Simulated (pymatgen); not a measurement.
# Rb₂TiCl₆: X-ray and neutron lines compared

Rb₂TiCl₆ in the cubic space group Fm3̄m; a = 9.922 Å. The two patterns below are simulations from the same structure, for Mo Kα₁ radiation (0.7093 Å) and neutrons of 2.41 Å (without magnetic scattering). The axis Q = 4π sin θ/λ doesn’t depend on the wavelength, so lines of the same planes stand at the same place.

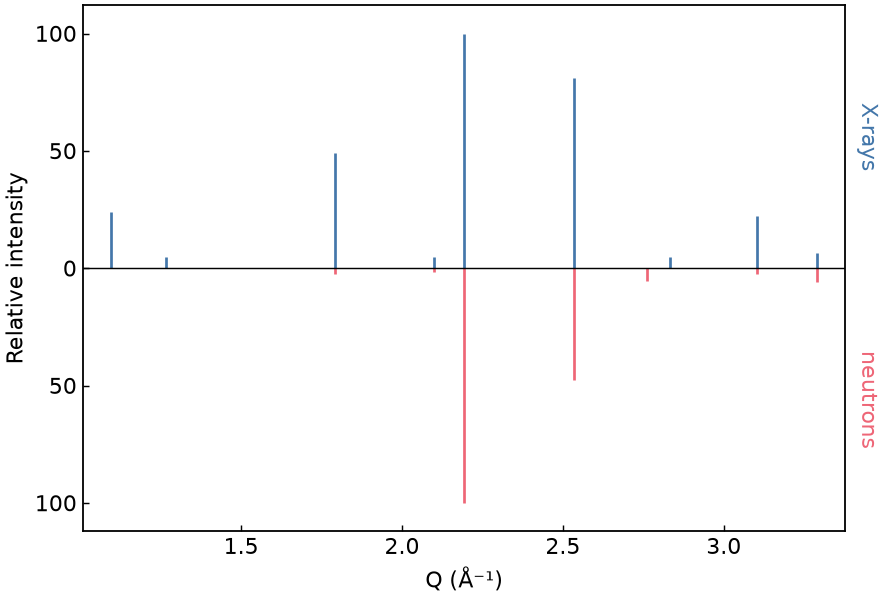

(222), at d = 2.864 Å, is the strongest line with both in the range shown. (220) goes from 49 % with X-rays to 2 % with neutrons. X-rays scatter from electrons, so Rb with 37 of them outweighs Cl with 17, and the atoms' scattering falls off towards high Q. Neutrons scatter from nuclei, without such a fall-off, and with scattering lengths that have nothing to do with the number of electrons: 7.1 fm for Rb, −3.4 fm for Ti and 9.6 fm for Cl. The negative sign of Ti means a phase opposite to that of the other nuclei. The X-ray pattern was computed with B factors of 0.4 to 0.5 Å², the neutron pattern with the atoms at rest. Both patterns are scaled to their strongest line in the range shown; lines under about 0.5 % are missing.

Measured cost of the runs behind these results (pymatgen, Rb2TiCl6), all on 1 thread of Arm Neoverse V2, shared host:

| run | wall time |
| --- | --- |
| X-ray powder pattern | 1.3 s |
| neutron powder pattern | 1.3 s |
